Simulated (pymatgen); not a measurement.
# What a change of the lattice constants does to the lines of AuSb₂

AuSb₂ (space group Pa3̄, No. 205); a = 6.658 Å. Kinematic patterns for Cu Kα₁ radiation (1.5406 Å), computed for this cell and for copies with all axes scaled by −1.0 % and +2.0 %.

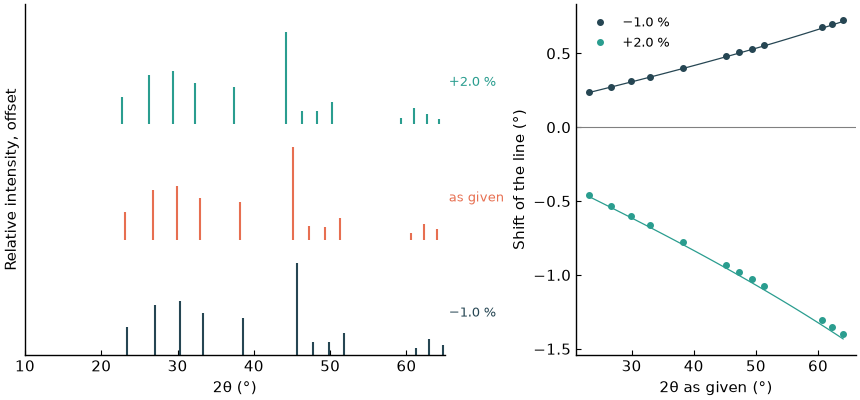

When every axis grows by 2.0 %, (111) at 23.12° moves by −0.46° and (421) at 64.03° by −1.40°. Differentiating Bragg's law gives Δ(2θ) = −2 tan θ · Δd/d (the curves on the right), so the same strain shifts lines at high angles most. That's why lattice constants are best taken from them.

Wall times of the underlying runs (pymatgen, X-ray powder pattern, Sb2Au): 3 runs, 1.2 to 1.3 s each, on 1 thread of Arm Neoverse V2, shared host.
